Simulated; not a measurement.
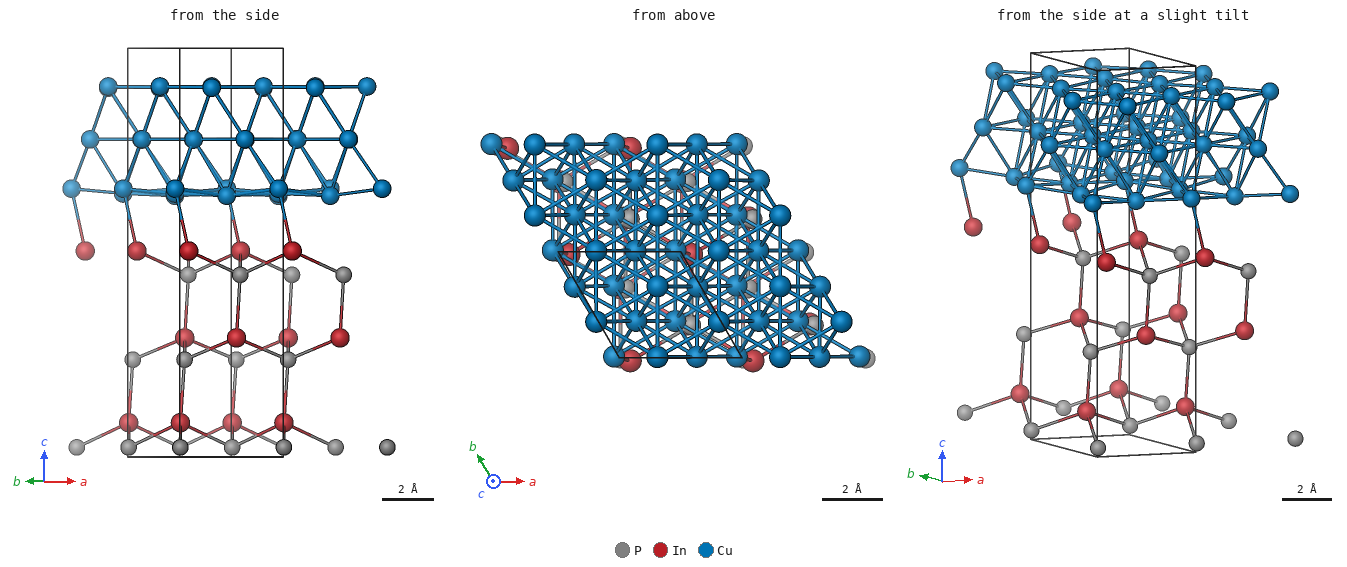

A ball-and-stick picture of a periodic stack of two materials, seen from the side, from above and from the side at a slight tilt; the box is the simulation cell in a reduced setting, and 2×2 cells are drawn in the plane (a layer on the cell's face shows at both ends).

### What does the stack consist of?

InP (1 1 1) (F-43m, 6 atoms) and Cu (1 1 1) (Fm-3m, 9 atoms).

### Give the in-plane cell and the period of the stack.

The in-plane vectors are 4.12 and 4.12 Å long, those of InP, to which Cu is strained; the stack repeats after 16.3 Å.

The atoms and the stacking vector were relaxed with DFT LDA, scalar-relativistic, plane waves, PAW, the in-plane cell held. The two parents, named as they started, are listed structures, not always the stable forms, and thin layers can change their stacking on relaxation.

Run time: the LDA cell relaxation behind this (15 atoms in its input) took 27 min (wall time) on 4 threads of Intel Xeon Platinum 8259CL (Skylake/Cascade Lake), with a peak memory of 2.5 GiB. The host was shared, and the program was a development build.
